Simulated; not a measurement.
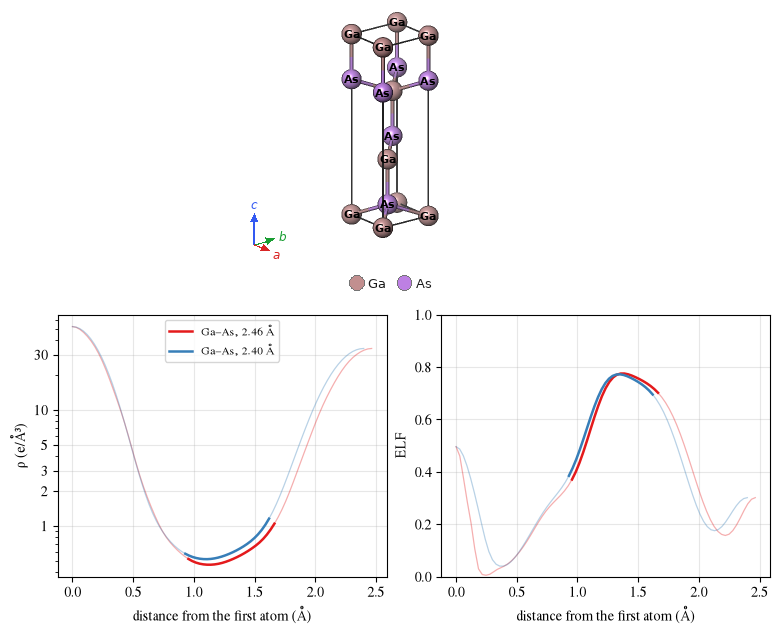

The picture shows: GaAs. Valence charge density (pseudo) and ELF along straight lines between neighbouring atoms. Thin, pale parts lie inside the atomic spheres. The structure is drawn too.

Space group R3m; changed on purpose from its base cell (equal xy, yz and zx shear strains of -2 %, PAW files).

These are results of DFT, LDA, PAW with the program's default frozen-core files, scalar-relativistic, not measurements.

In a PAW calculation such maps are meaningful between the atoms, not at the nuclei.

```cif
data_structure
_symmetry_space_group_name_H-M 'P 1'
_symmetry_Int_Tables_number 1
_cell_length_a 4.0377
_cell_length_b 4.0377
_cell_length_c 9.5966
_cell_angle_alpha 90.000
_cell_angle_beta 90.000
_cell_angle_gamma 120.000
_cell_volume 135.50
loop_
_atom_site_label
_atom_site_type_symbol
_atom_site_fract_x
_atom_site_fract_y
_atom_site_fract_z
_atom_site_occupancy
Ga1 Ga 0.00000 0.00000 0.00000 1
Ga2 Ga 0.66667 0.33333 0.33333 1
Ga3 Ga 0.33333 0.66667 0.66667 1
As1 As 0.66667 0.33333 0.08333 1
As2 As 0.33333 0.66667 0.41667 1
As3 As 0.00000 0.00000 0.75000 1
```

Question: Compare the contacts.

Answer: Ga–As (2.46 Å): ρ at the midpoint is about 0.48 e/Å³; the ELF peaks at about 0.80 between the atoms; a shared electron pair.
Ga–As (2.40 Å): ρ at the midpoint is about 0.53 e/Å³; the ELF peaks at about 0.75 between the atoms, as expected for a shared electron pair.

Cost: the run behind this (2 atoms in its input) took 7 s of wall time on one thread of Intel Xeon 6975P-C (Granite Rapids), with a peak memory of 0.52 GiB. Command: `dft run input.yaml --threads 1 --pin off --max-ram 3072MiB --backend cpu --events-out ev --progress --plain --runs-dir out`. The host was shared, so the time is rough. The program was a development build.
